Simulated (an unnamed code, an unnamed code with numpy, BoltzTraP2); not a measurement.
## CsH: Seebeck coefficient, 600 K against p-type doping, fitted and tested on a withheld row

System: CsH, 1 Cs and 1 H in the cell, space group Pm-3m. Cell as run: a = 3.639, b = 3.639, c = 3.639 Å, angles 90.0, 90.0, 90.0°, 2 atoms. From the study “CsH: band edges, effective masses and transport”.

Method: DFT LDA, scalar-relativistic, plane waves, PAW (unnamed code). Settings shared by all rows: cutoff 420 eV. Semilocal functionals usually give gaps that are too small, and light masses that are too light along with them. Spin–orbit coupling is left out, which can shift and split bands of the heavier elements.

Boltzmann transport in rigid bands with a constant relaxation time, without phonon drag. Mean of the diagonal.

Results; the value marked ? is withheld:

```tsv
p-type doping (cm⁻³)	Seebeck coefficient, 600 K (μV/K)
1.000e17	827.6
1.000e18	629.3
3.000e18	534.8
1.000e19	431.7
3.000e19	?
1.000e20	240.7
3.000e20	159.6
1.000e21	89.9
```

Q: Choose a law, fit it, and give the withheld Seebeck coefficient, 600 K (p-type doping = 3.000e19 cm⁻³).

**Law.** For a non-degenerate semiconductor the Seebeck coefficient moves by (k/e) ln 10 = 198 μV/K for each decade of carriers, a straight line in log10 n. Only rows with |S| over 200 μV/K (a picked bound, near the onset of degeneracy) and past any maximum of |S| are used. In symbols, S = c0 + c1 log10 n, with Seebeck coefficient, 600 K in μV/K.

**Fit.** Least squares on 5 rows: the means are 18.4954 for log10 n and 532.82 for the value; the sums about the means are Sxx = 5.00042 and Sxy = -979.196. So c1 = Sxy/Sxx = -195.823 and c0 = 532.82 − c1 × 18.4954 = 4154.64.

```tsv
p-type doping (cm⁻³)	log10 n	computed	fit	computed − fit
1.000e17	17	827.6	825.65	1.95
1.000e18	18	629.3	629.83	-0.53
3.000e18	18.477	534.8	536.42	-1.62
1.000e19	19	431.7	434.00	-2.30
1.000e20	20	240.7	238.18	2.52
```

The slope is -196 μV/K a decade, 99 % of the non-degenerate 198.

**Prediction.** At p-type doping = 3.000e19 cm⁻³, log10 n = 19.477, so the law predicts 340.60 μV/K. The computed value is 338.8 μV/K, 1.80 below the prediction (0.5 % of it). The row lies between fitted rows, so this is an interpolation. The miss is about equal to the rms residual of the fit, 1.92.

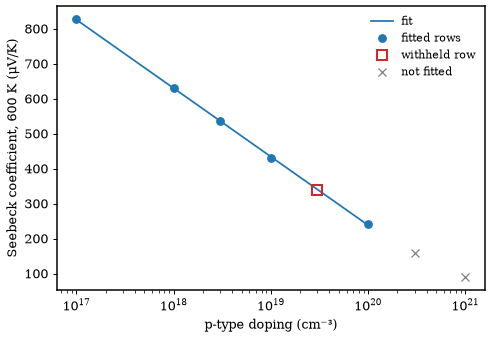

The rows, the fitted law and the withheld row.

Wall times in the study that this comes from, which may hold more runs than are used here (unnamed code, LDA, CsH, 2 atoms, cutoff 420 eV), all on 2 threads of Arm Neoverse V1, shared host:

| run | k-mesh | dense mesh | runs | wall time |
| --- | --- | --- | --- | --- |
| SCF | 6×6×6 | – | 1 | 0.64 s |
| cell relaxation | 8×8×8 | – | 3 | 1.8 to 4.6 s each |
| SCF, dense-mesh levels and bands, from a saved state | 8×8×8 | 18×18×18 | 1 | 3.9 s |
| SCF and states at listed k-points, from a saved state | 8×8×8 | – | 1 | 4.2 s |

[Launcher and loader lines and one remark on files are left out of these logs.]

[Logs are printed without paths, hosts, clocks, repeated set-up lines and the standing remarks that a program may print on its own settings, such as how far it seeks lower states.]

[Hosts, paths, dates, database ids (printed as entryN), source tags and the programs' standing remarks are cut or masked in the printed files.]
